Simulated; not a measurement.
# Sc: electrical resistivity against temperature

Sc, cubic, space group Fm3̄m (No. 225); a = 4.554 Å. Computed with PBEsol: phonons by linear response on 4 × 4 × 4 wavevectors and couplings interpolated to a 20 × 20 × 20 mesh, at the computed lattice constants.

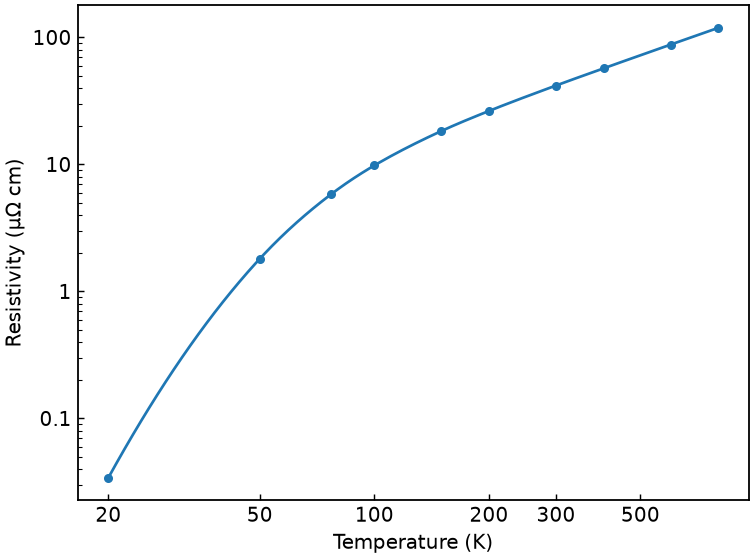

At 300 K scattering by phonons gives 41.8 μΩ cm. Above room temperature the resistivity rises as T to the power 1.07, almost in proportion to T. Between 20 and 50 K the resistivity rises as T to the power 4.3: fewer phonons are excited, and those that are scatter electrons through small angles. Impurities, defects and surfaces, which add to the resistivity of a real sample, are left out.

Sc normally takes another structure (P6₃/mmc).

The underlying crystal structure is not the ambient form of Sc, or its cell was measured under non-ambient conditions.

Measured cost: 2.1 min on 4 threads of Arm Neoverse V1, shared host (DFPT phonons and electron-phonon coupling, PBEsol, Sc, 1 atom, k-mesh 12×12×12, cutoff 420 eV, q-mesh 4×4×4, dense mesh 20×20×20).
